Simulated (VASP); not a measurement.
# A VASP study of MnO2 (PBE + U): structure first, properties next, part 8 of 9

Wanted: the relaxed cell of MnO2 and its properties. The start is a computed cell from the Materials Project.

VASP 6.6.1, plane waves and PAW; the level of theory is named at each step.

Still holding for the runs below: The magnetic state follows from one typed start and may not be the lowest. Experiment finds antiferromagnetic order in this phase (below 92.7 K, arxiv:2401.02109), so this ferromagnetic run describes another state. The k-mesh is coarse for a metal.

So far, gap on the k-mesh (eV): step 8 (volume scan with PBE + U, volume scale 0.94) 0.100.

## (9) Volume scan with PBE + U, volume scale 0.96

Level of this step: PBE, DFT+U (Mn d 1 eV), spin-polarised from a ferromagnetic start; plane waves and PAW (Mn_pv, O) (VASP).

File INCAR:

```
SYSTEM = MnO2
PREC = Accurate
ENCUT = 520
EDIFF = 1E-06
NELM = 100
ISMEAR = 0
SIGMA = 0.05
LREAL = .FALSE.
ALGO = Normal
GGA = PE
NBANDS = 34
ISPIN = 2
MAGMOM = 2.799 2.799 0.054 0.054 0.054 0.054
LDAU = .TRUE.
LDAUTYPE = 2
LDAUL = 2 -1
LDAUU = 1 0
LDAUJ = 0 0
LDAUPRINT = 1
LASPH = .TRUE.
LMAXMIX = 4
LORBIT = 11
LWAVE = .FALSE.
LCHARG = .FALSE.
KPAR = 2
ISIF = 2
```

File POSCAR:

```
MnO2
1.0
    4.3914052176      0.0000000000      0.0000000000
    0.0000000000      4.3914052176      0.0000000000
    0.0000000000      0.0000000000      2.8563064941
Mn O
2 4
Direct
    0.5000000000      0.5000000000      0.5000000000
    0.0000000000      0.0000000000      0.0000000000
    0.8055697410      0.1944302590      0.5000000000
    0.6944302590      0.6944302590      0.0000000000
    0.1944302590      0.8055697410      0.5000000000
    0.3055697410      0.3055697410      0.0000000000
```

File KPOINTS:

```
Automatic mesh
0
Gamma
5 5 7
0 0 0
```

PAW data sets: Mn_pv and O (PBE family, release 64).

Command:

```console
$ mpirun -np 2 vasp_std
```

The log of the run:

```text
[... set-up lines as in an earlier step ...]
 entering main loop
       N       E                     dE             d eps       ncg     rms          rms(c)
DAV:   1     0.630261787002E+03    0.63026E+03   -0.27922E+04  3344   0.176E+03
DAV:   2    -0.254969704594E+01   -0.63281E+03   -0.57751E+03  3596   0.512E+02
DAV:   3    -0.606995334608E+02   -0.58150E+02   -0.57119E+02  3396   0.168E+02
DAV:   4    -0.618382711861E+02   -0.11387E+01   -0.11351E+01  3476   0.247E+01
DAV:   5    -0.618523102662E+02   -0.14039E-01   -0.14032E-01  3448   0.290E+00    0.450E+01
DAV:   6    -0.545627329454E+02    0.72896E+01   -0.10485E+02  3770   0.106E+02    0.514E+01
DAV:   7    -0.485394564551E+02    0.60233E+01   -0.64408E+01  3428   0.103E+02    0.212E+01
DAV:   8    -0.465968168215E+02    0.19426E+01   -0.59976E+00  3484   0.249E+01    0.829E+00
DAV:   9    -0.461837410284E+02    0.41308E+00   -0.12454E+00  4300   0.132E+01    0.353E+00
DAV:  10    -0.462004845946E+02   -0.16744E-01   -0.25462E-01  3426   0.374E+00    0.184E+00
DAV:  11    -0.462004841976E+02    0.39707E-06   -0.20501E-02  3432   0.155E+00    0.799E-01
DAV:  12    -0.461998759941E+02    0.60820E-03   -0.33972E-03  3550   0.566E-01    0.289E-01
DAV:  13    -0.461992698151E+02    0.60618E-03   -0.89405E-04  4152   0.398E-01    0.118E-01
DAV:  14    -0.461992559820E+02    0.13833E-04   -0.23674E-04  3720   0.152E-01    0.440E-02
DAV:  15    -0.461992608035E+02   -0.48214E-05   -0.39043E-05  3514   0.715E-02    0.274E-02
DAV:  16    -0.461992603908E+02    0.41267E-06   -0.70874E-06  2978   0.199E-02
   1 F= -.46199260E+02 E0= -.46199092E+02  d E =-.335945E-03  mag=     5.9995
```

Run time: 42 s. Hardware: 2 MPI ranks of AMD EPYC 7R43, shared host; peak memory 0.38 GiB; 83 s of CPU time.

OUTCAR, selected parts (step 9):

```text
   ENCUT  =  520.0 eV  38.22 Ry    6.18 a.u.   8.17  8.17  5.31*2*pi/ulx,y,z

   NELECT =      50.0000    total number of electrons

atom =   1  type =  1  l = 2

 onsite density matrix

spin component  1

  0.6035  0.0000 -0.1972  0.0000 -0.0000
  0.0000  0.7141  0.0000 -0.2389  0.0000
 -0.1972  0.0000  0.8246  0.0000 -0.0000
  0.0000 -0.2389  0.0000  0.7141  0.0000
 -0.0000  0.0000 -0.0000  0.0000  0.9653

spin component  2

  0.2631  0.0000  0.1061  0.0000 -0.0000
  0.0000  0.2596  0.0000  0.1086  0.0000
  0.1061  0.0000  0.1622  0.0000  0.0000
  0.0000  0.1086  0.0000  0.2596  0.0000
 -0.0000  0.0000  0.0000  0.0000  0.1602

 occupancies and eigenvectors

  o =  0.0951  v =  0.0000  0.0000  0.0000  0.0000  0.0000  0.5343  0.0000 -0.8453 -0.0000  0.0000      0.0000  0.0000  0.0000  0.0000  0.0000  0.0000  0.0000  0.0000  0.0000  0.0000
  o =  0.1511  v =  0.0000  0.0000  0.0000  0.0000  0.0000 -0.0000  0.7071  0.0000 -0.7071  0.0000      0.0000  0.0000  0.0000  0.0000  0.0000  0.0000  0.0000  0.0000  0.0000  0.0000
  o =  0.1602  v =  0.0000  0.0000  0.0000  0.0000  0.0000 -0.0000 -0.0000  0.0000  0.0000  1.0000      0.0000  0.0000  0.0000  0.0000  0.0000  0.0000  0.0000  0.0000  0.0000  0.0000
  o =  0.3302  v =  0.0000  0.0000  0.0000  0.0000  0.0000  0.8453  0.0000  0.5343  0.0000  0.0000      0.0000  0.0000  0.0000  0.0000  0.0000  0.0000  0.0000  0.0000  0.0000  0.0000
  o =  0.3682  v =  0.0000  0.0000  0.0000  0.0000  0.0000  0.0000 -0.7071  0.0000 -0.7071  0.0000      0.0000  0.0000  0.0000  0.0000  0.0000  0.0000  0.0000  0.0000  0.0000  0.0000
  o =  0.4752  v =  0.0000  0.7071  0.0000  0.7071 -0.0000  0.0000  0.0000  0.0000  0.0000  0.0000      0.0000  0.0000  0.0000  0.0000  0.0000  0.0000  0.0000  0.0000  0.0000  0.0000
  o =  0.4880  v = -0.8629  0.0000 -0.5054  0.0000 -0.0000  0.0000  0.0000  0.0000  0.0000  0.0000      0.0000  0.0000  0.0000  0.0000  0.0000  0.0000  0.0000  0.0000  0.0000  0.0000
  o =  0.9401  v = -0.5054  0.0000  0.8629  0.0000  0.0000  0.0000  0.0000  0.0000  0.0000  0.0000      0.0000  0.0000  0.0000  0.0000  0.0000  0.0000  0.0000  0.0000  0.0000  0.0000
  o =  0.9530  v =  0.0000  0.7071  0.0000 -0.7071 -0.0000  0.0000  0.0000  0.0000  0.0000  0.0000      0.0000  0.0000  0.0000  0.0000  0.0000  0.0000  0.0000  0.0000  0.0000  0.0000
  o =  0.9653  v =  0.0000 -0.0000  0.0000  0.0000 -1.0000  0.0000  0.0000  0.0000  0.0000  0.0000      0.0000  0.0000  0.0000  0.0000  0.0000  0.0000  0.0000  0.0000  0.0000  0.0000

atom =   2  type =  1  l = 2

 onsite density matrix

spin component  1

  0.6035  0.0000  0.1972  0.0000 -0.0000
  0.0000  0.7141  0.0000  0.2389  0.0000
  0.1972  0.0000  0.8246  0.0000  0.0000
  0.0000  0.2389  0.0000  0.7141  0.0000
 -0.0000  0.0000  0.0000  0.0000  0.9653

spin component  2

  0.2631  0.0000 -0.1061  0.0000 -0.0000
  0.0000  0.2596  0.0000 -0.1086  0.0000
 -0.1061  0.0000  0.1622  0.0000  0.0000
  0.0000 -0.1086  0.0000  0.2596  0.0000
 -0.0000  0.0000  0.0000  0.0000  0.1602

 occupancies and eigenvectors

  o =  0.0951  v =  0.0000  0.0000  0.0000  0.0000  0.0000 -0.5343  0.0000 -0.8453  0.0000  0.0000      0.0000  0.0000  0.0000  0.0000  0.0000  0.0000  0.0000  0.0000  0.0000  0.0000
  o =  0.1511  v =  0.0000  0.0000  0.0000  0.0000  0.0000  0.0000 -0.7071  0.0000 -0.7071  0.0000      0.0000  0.0000  0.0000  0.0000  0.0000  0.0000  0.0000  0.0000  0.0000  0.0000
  o =  0.1602  v =  0.0000  0.0000  0.0000  0.0000  0.0000 -0.0000 -0.0000 -0.0000  0.0000 -1.0000      0.0000  0.0000  0.0000  0.0000  0.0000  0.0000  0.0000  0.0000  0.0000  0.0000
  o =  0.3302  v =  0.0000  0.0000  0.0000  0.0000  0.0000 -0.8453  0.0000  0.5343  0.0000  0.0000      0.0000  0.0000  0.0000  0.0000  0.0000  0.0000  0.0000  0.0000  0.0000  0.0000
  o =  0.3682  v =  0.0000  0.0000  0.0000  0.0000  0.0000  0.0000 -0.7071  0.0000  0.7071  0.0000      0.0000  0.0000  0.0000  0.0000  0.0000  0.0000  0.0000  0.0000  0.0000  0.0000
  o =  0.4752  v =  0.0000  0.7071  0.0000 -0.7071 -0.0000  0.0000  0.0000  0.0000  0.0000  0.0000      0.0000  0.0000  0.0000  0.0000  0.0000  0.0000  0.0000  0.0000  0.0000  0.0000
  o =  0.4880  v =  0.8629  0.0000 -0.5054  0.0000  0.0000  0.0000  0.0000  0.0000  0.0000  0.0000      0.0000  0.0000  0.0000  0.0000  0.0000  0.0000  0.0000  0.0000  0.0000  0.0000
  o =  0.9401  v =  0.5054 -0.0000  0.8629  0.0000 -0.0000  0.0000  0.0000  0.0000  0.0000  0.0000      0.0000  0.0000  0.0000  0.0000  0.0000  0.0000  0.0000  0.0000  0.0000  0.0000
  o =  0.9530  v =  0.0000 -0.7071  0.0000 -0.7071  0.0000  0.0000  0.0000  0.0000  0.0000  0.0000      0.0000  0.0000  0.0000  0.0000  0.0000  0.0000  0.0000  0.0000  0.0000  0.0000
  o =  0.9653  v =  0.0000  0.0000  0.0000  0.0000  1.0000  0.0000  0.0000  0.0000  0.0000  0.0000      0.0000  0.0000  0.0000  0.0000  0.0000  0.0000  0.0000  0.0000  0.0000  0.0000

 E-fermi :   5.3225

 spin component 1
 k-point     1 :       0.0000    0.0000    0.0000
  band No.  band energies     occupation
    ...
     25       4.3460      1.00000
     26       4.3460      1.00000
     27       4.9129      1.00000
     28       5.0267      1.00000
     29       5.3068      0.67187
     30       8.3322      0.00000
     31       8.3322      0.00000
     32       8.9743      0.00000
     33      13.2933      0.00000
     34      16.6420      0.00000

 k-point     2 :       0.2000    0.0000    0.0000
  band No.  band energies     occupation
    ...
     24       3.9558      1.00000
     25       4.0132      1.00000
     26       4.1468      1.00000
     27       4.7738      1.00000
     28       4.9276      1.00000
     29       6.0761      0.00000
     30       8.2403      0.00000
     31       8.2715      0.00000
     32       8.7971      0.00000
     33      13.8340      0.00000
    ...

  Total        3.3254635      3.3254635      4.1091348      0.0000000      0.0000000      0.0000000
  in kB       96.7277159     96.7277159    119.5223535      0.0000000      0.0000000      0.0000000
  external PRESSURE =     104.3259284 kB  Pullay stress =       0.0000000 kB

 POSITION                                       TOTAL-FORCE (eV/Angst)
 -----------------------------------------------------------------------------------
      2.19570      2.19570      1.42815         0.000000      0.000000     -0.000000
      0.00000      0.00000      0.00000         0.000000      0.000000     -0.000000
      3.53758      0.85382      1.42815        -0.141635      0.141635     -0.000000
      3.04952      3.04952      0.00000         0.141635      0.141635     -0.000000
      0.85382      3.53758      1.42815         0.141635     -0.141635      0.000000
      1.34188      1.34188      0.00000        -0.141635     -0.141635      0.000000
 -----------------------------------------------------------------------------------
    total drift:                                0.000000      0.000000      0.000000

  FREE ENERGIE OF THE ION-ELECTRON SYSTEM (eV)
  ---------------------------------------------------
  free  energy   TOTEN  =       -46.1992603908 eV

  energy  without entropy=      -46.1989244462  energy(sigma->0) =      -46.19909242

 magnetization (x)
# of ion       s       p       d       tot
------------------------------------------
    1        0.018   0.030   2.716   2.764
    2        0.018   0.030   2.716   2.764
    3       -0.000   0.069   0.000   0.069
    4       -0.000   0.069   0.000   0.069
    5       -0.000   0.069   0.000   0.069
    6       -0.000   0.069   0.000   0.069
--------------------------------------------------
tot          0.035   0.337   5.433   5.805

[... 5 parts as in an earlier step ...]

[... 16 further parts left out ...]
```

Numbers from this step:

| Item | Value |
| --- | --- |
| free energy (TOTEN) | -46.20 eV |
| energy at zero smearing | -46.20 eV |
| Fermi energy | 5.322 eV |
| pressure | 10.43 GPa |
| metallic | yes |

Force by atom:

| atom | x (eV/Å) | y (eV/Å) | z (eV/Å) | size |
| --- | --- | --- | --- | --- |
| Mn1 | 0.000 | 0.000 | 0.000 | 0.000 |
| Mn2 | 0.000 | 0.000 | 0.000 | 0.000 |
| O3 | -0.142 | 0.142 | 0.000 | 0.200 |
| O4 | 0.142 | 0.142 | 0.000 | 0.200 |
| O5 | 0.142 | -0.142 | 0.000 | 0.200 |
| O6 | -0.142 | -0.142 | 0.000 | 0.200 |

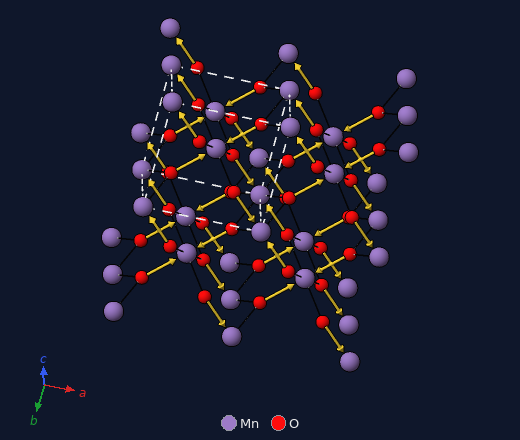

Force as arrows, the longest 0.200 eV/Å. 2×2×2 cells are drawn. Some periodic images of atoms are drawn too.

The pressure falls from 16.57 to 10.43 GPa.

## (10) Volume scan with PBE + U, volume scale 0.98

INCAR is that of step 9.

POSCAR, as its differences from that of step 9:

```diff
@@ -2,5 +2,5 @@
 1.0
-    4.3914052176      0.0000000000      0.0000000000
-    0.0000000000      4.3914052176      0.0000000000
-    0.0000000000      0.0000000000      2.8563064941
+    4.4216917278      0.0000000000      0.0000000000
+    0.0000000000      4.4216917278      0.0000000000
+    0.0000000000      0.0000000000      2.8760057821
 Mn O
```

KPOINTS is that of step 9.

Command:

```console
$ mpirun -np 2 vasp_std
```

The log of the run:

```text
[... set-up lines as in an earlier step ...]
 entering main loop
       N       E                     dE             d eps       ncg     rms          rms(c)
DAV:   1     0.638348723562E+03    0.63835E+03   -0.27839E+04  3320   0.177E+03
DAV:   2    -0.124046347937E+01   -0.63959E+03   -0.58448E+03  3600   0.515E+02
DAV:   3    -0.608274146161E+02   -0.59587E+02   -0.58631E+02  3460   0.169E+02
DAV:   4    -0.620402512625E+02   -0.12128E+01   -0.12093E+01  3440   0.249E+01
[...]
DAV:  14    -0.462570702208E+02    0.17521E-04   -0.27673E-04  3768   0.162E-01    0.390E-02
DAV:  15    -0.462570744908E+02   -0.42701E-05   -0.50986E-05  3470   0.832E-02    0.290E-02
DAV:  16    -0.462570741770E+02    0.31382E-06   -0.97732E-06  3072   0.249E-02
   1 F= -.46257074E+02 E0= -.46256894E+02  d E =-.360292E-03  mag=     5.9997
```

Wall time 44 s (2 MPI ranks); peak memory 0.4 GiB; 86 s of CPU time.

Parts of OUTCAR (step 10):

```text
  Total        1.6103090      1.6103090      1.9779435     -0.0000000      0.0000000      0.0000000
  in kB       45.8831384     45.8831384     56.3582870     -0.0000000      0.0000000      0.0000000
  external PRESSURE =      49.3748546 kB  Pullay stress =       0.0000000 kB

 POSITION                                       TOTAL-FORCE (eV/Angst)
 -----------------------------------------------------------------------------------
      2.21085      2.21085      1.43800         0.000000     -0.000000      0.000000
      0.00000      0.00000      0.00000         0.000000     -0.000000      0.000000
      3.56198      0.85971      1.43800        -0.070245      0.070245      0.000000
      3.07056      3.07056      0.00000         0.070245      0.070245      0.000000
      0.85971      3.56198      1.43800         0.070245     -0.070245     -0.000000
      1.35114      1.35114      0.00000        -0.070245     -0.070245     -0.000000
 -----------------------------------------------------------------------------------
    total drift:                                0.000000      0.000000      0.000000

  FREE ENERGIE OF THE ION-ELECTRON SYSTEM (eV)
  ---------------------------------------------------
  free  energy   TOTEN  =       -46.2570741770 eV

  energy  without entropy=      -46.2567138846  energy(sigma->0) =      -46.25689403

 magnetization (x)
# of ion       s       p       d       tot
------------------------------------------
    1        0.018   0.029   2.735   2.781
    2        0.018   0.029   2.735   2.781
    3       -0.000   0.061   0.000   0.061
    4       -0.000   0.061   0.000   0.061
    5       -0.000   0.061   0.000   0.061
    6       -0.000   0.061   0.000   0.061
--------------------------------------------------
tot          0.036   0.303   5.470   5.808

[... 1 part as in an earlier step ...]

[... 2 further parts left out ...]
[key lines of the parts left out:]
E-fermi :   5.0327
```

Spin moment in the PAW sphere by atom:

| atom | spin moment in the PAW sphere (μB) |
| --- | --- |
| Mn1 | 2.78 |
| Mn2 | 2.78 |
| O3 | 0.06 |
| O4 | 0.06 |
| O5 | 0.06 |
| O6 | 0.06 |

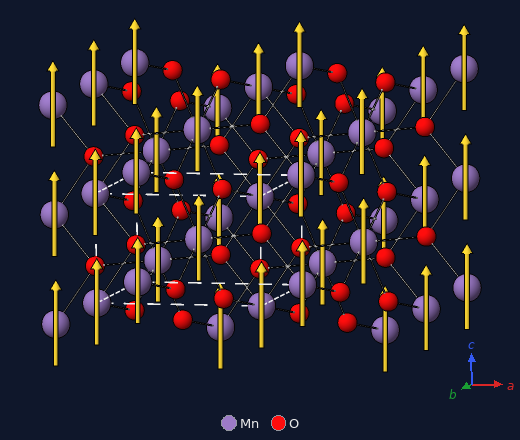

Spin moment in the PAW sphere as arrows, the longest 2.78 μB. Up and down stand for the sign. Arrows give size and sign along the axis of quantisation, drawn up and down the page. 2×2×2 cells are drawn. Some periodic images of atoms are drawn too.

The pressure falls from 10.43 to 4.94 GPa.

## (11) Volume scan with PBE + U, volume scale 1

INCAR is that of step 10.

POSCAR, as its differences from that of step 10:

```diff
@@ -2,5 +2,5 @@
 1.0
-    4.4216917278      0.0000000000      0.0000000000
-    0.0000000000      4.4216917278      0.0000000000
-    0.0000000000      0.0000000000      2.8760057821
+    4.4515689296      0.0000000000      0.0000000000
+    0.0000000000      4.4515689296      0.0000000000
+    0.0000000000      0.0000000000      2.8954388431
 Mn O
```

KPOINTS is that of step 10.

Command:

```console
$ mpirun -np 2 vasp_std
```

The log of the run:

```text
[... set-up lines as in an earlier step ...]
 entering main loop
       N       E                     dE             d eps       ncg     rms          rms(c)
DAV:   1     0.631362144629E+03    0.63136E+03   -0.27853E+04  3344   0.175E+03
DAV:   2    -0.138923229046E+01   -0.63275E+03   -0.57824E+03  3636   0.511E+02
DAV:   3    -0.609965081841E+02   -0.59607E+02   -0.58613E+02  3436   0.168E+02
DAV:   4    -0.622059106375E+02   -0.12094E+01   -0.12059E+01  3476   0.251E+01
[...]
DAV:  16    -0.462776459546E+02    0.62305E-06   -0.10920E-05  3088   0.284E-02    0.194E-02
DAV:  17    -0.462776446033E+02    0.13513E-05   -0.28784E-06  2348   0.193E-02    0.445E-03
DAV:  18    -0.462776445677E+02    0.35551E-07   -0.11279E-06  1898   0.728E-03
   1 F= -.46277645E+02 E0= -.46277471E+02  d E =-.347359E-03  mag=     6.0022
```

Wall time 48 s (2 MPI ranks); peak memory 0.4 GiB.

From OUTCAR (step 11):

```text
  Total        0.0652804      0.0652804      0.0423446      0.0000000      0.0000000      0.0000000
  in kB        1.8228566      1.8228566      1.1824110      0.0000000      0.0000000      0.0000000
  external PRESSURE =       1.6093748 kB  Pullay stress =       0.0000000 kB

 POSITION                                       TOTAL-FORCE (eV/Angst)
 -----------------------------------------------------------------------------------
      2.22578      2.22578      1.44772         0.000000      0.000000      0.000000
      0.00000      0.00000      0.00000         0.000000      0.000000      0.000000
      3.58605      0.86552      1.44772        -0.005222      0.005222      0.000000
      3.09130      3.09130      0.00000         0.005222      0.005222      0.000000
      0.86552      3.58605      1.44772         0.005222     -0.005222     -0.000000
      1.36026      1.36026      0.00000        -0.005222     -0.005222     -0.000000
 -----------------------------------------------------------------------------------
    total drift:                                0.000000      0.000000      0.000000

  FREE ENERGIE OF THE ION-ELECTRON SYSTEM (eV)
  ---------------------------------------------------
  free  energy   TOTEN  =       -46.2776445677 eV

  energy  without entropy=      -46.2772972090  energy(sigma->0) =      -46.27747089

[... 3 parts as in an earlier step ...]

[... 1 further part left out ...]
[key lines of the parts left out:]
E-fermi :   4.7654
```

The pressure falls from 4.94 to 0.16 GPa.

The run ends at a pressure of 0.16 GPa, with forces up to 0.0074 eV/Å.

## (12) Volume scan with PBE + U, volume scale 1.02

INCAR is that of step 11.

POSCAR, as its differences from that of step 11:

```diff
@@ -2,5 +2,5 @@
 1.0
-    4.4515689296      0.0000000000      0.0000000000
-    0.0000000000      4.4515689296      0.0000000000
-    0.0000000000      0.0000000000      2.8954388431
+    4.4810503777      0.0000000000      0.0000000000
+    0.0000000000      4.4810503777      0.0000000000
+    0.0000000000      0.0000000000      2.9146144936
 Mn O
```

KPOINTS is that of step 11.

Command:

```console
$ mpirun -np 2 vasp_std
```

The log of the run:

```text
[... set-up lines as in an earlier step ...]
 entering main loop
       N       E                     dE             d eps       ncg     rms          rms(c)
DAV:   1     0.631180732568E+03    0.63118E+03   -0.27892E+04  3312   0.175E+03
DAV:   2    -0.199503653530E+01   -0.63318E+03   -0.57890E+03  3628   0.509E+02
DAV:   3    -0.611488710249E+02   -0.59154E+02   -0.58207E+02  3388   0.168E+02
DAV:   4    -0.623358544147E+02   -0.11870E+01   -0.11834E+01  3468   0.249E+01
[...]
DAV:  16    -0.462649460390E+02    0.92044E-06   -0.12072E-05  3160   0.312E-02    0.196E-02
DAV:  17    -0.462649447135E+02    0.13255E-05   -0.44189E-06  2866   0.231E-02    0.280E-03
DAV:  18    -0.462649447490E+02   -0.35536E-07   -0.83843E-07  1844   0.567E-03
   1 F= -.46264945E+02 E0= -.46264806E+02  d E =-.278271E-03  mag=     6.0058
```

It took 48 s on 2 MPI ranks; peak memory 0.4 GiB.

Parts of OUTCAR (step 12):

```text
  Total       -1.4201241     -1.4201241     -1.7852527     -0.0000000      0.0000000      0.0000000
  in kB      -38.8773020    -38.8773020    -48.8730566     -0.0000000      0.0000000      0.0000000
  external PRESSURE =     -42.2092202 kB  Pullay stress =       0.0000000 kB

 POSITION                                       TOTAL-FORCE (eV/Angst)
 -----------------------------------------------------------------------------------
      2.24053      2.24053      1.45731         0.000000      0.000000      0.000000
      0.00000      0.00000      0.00000         0.000000      0.000000      0.000000
      3.60980      0.87125      1.45731         0.053930     -0.053930      0.000000
      3.11178      3.11178      0.00000        -0.053930     -0.053930      0.000000
      0.87125      3.60980      1.45731        -0.053930      0.053930      0.000000
      1.36927      1.36927      0.00000         0.053930      0.053930      0.000000
 -----------------------------------------------------------------------------------
    total drift:                                0.000000      0.000000      0.000000

  FREE ENERGIE OF THE ION-ELECTRON SYSTEM (eV)
  ---------------------------------------------------
  free  energy   TOTEN  =       -46.2649447490 eV

  energy  without entropy=      -46.2646664776  energy(sigma->0) =      -46.26480561

 magnetization (x)
# of ion       s       p       d       tot
------------------------------------------
    1        0.018   0.027   2.772   2.818
    2        0.018   0.027   2.772   2.818
    3       -0.000   0.046   0.000   0.046
    4       -0.000   0.046   0.000   0.046
    5       -0.000   0.046   0.000   0.046
    6       -0.000   0.046   0.000   0.046
--------------------------------------------------
tot          0.036   0.238   5.545   5.819

[... 1 part as in an earlier step ...]

[... 2 further parts left out ...]
[key lines of the parts left out:]
E-fermi :   4.5166
```

The pressure falls from 0.16 to -4.22 GPa, so it vanishes between these two volumes.

(Continued in part 9 of 9.)

[Lines on the potential files, build, host, timing and source positions are cut from VASP's logs without a mark.]

[Logs are printed without paths, hosts, clocks, repeated set-up lines and the standing remarks that a program may print on its own settings, such as how far it seeks lower states.]

[Hosts, paths, dates, database ids (printed as entryN), source tags and the programs' standing remarks are cut or masked in the printed files.]

[A measured line is paired with the nearest computed mode of its activity, which favours agreement.]

[In band tables of VASP the shares of atoms and orbitals are scaled to a sum of 1 inside the atoms' spheres.]
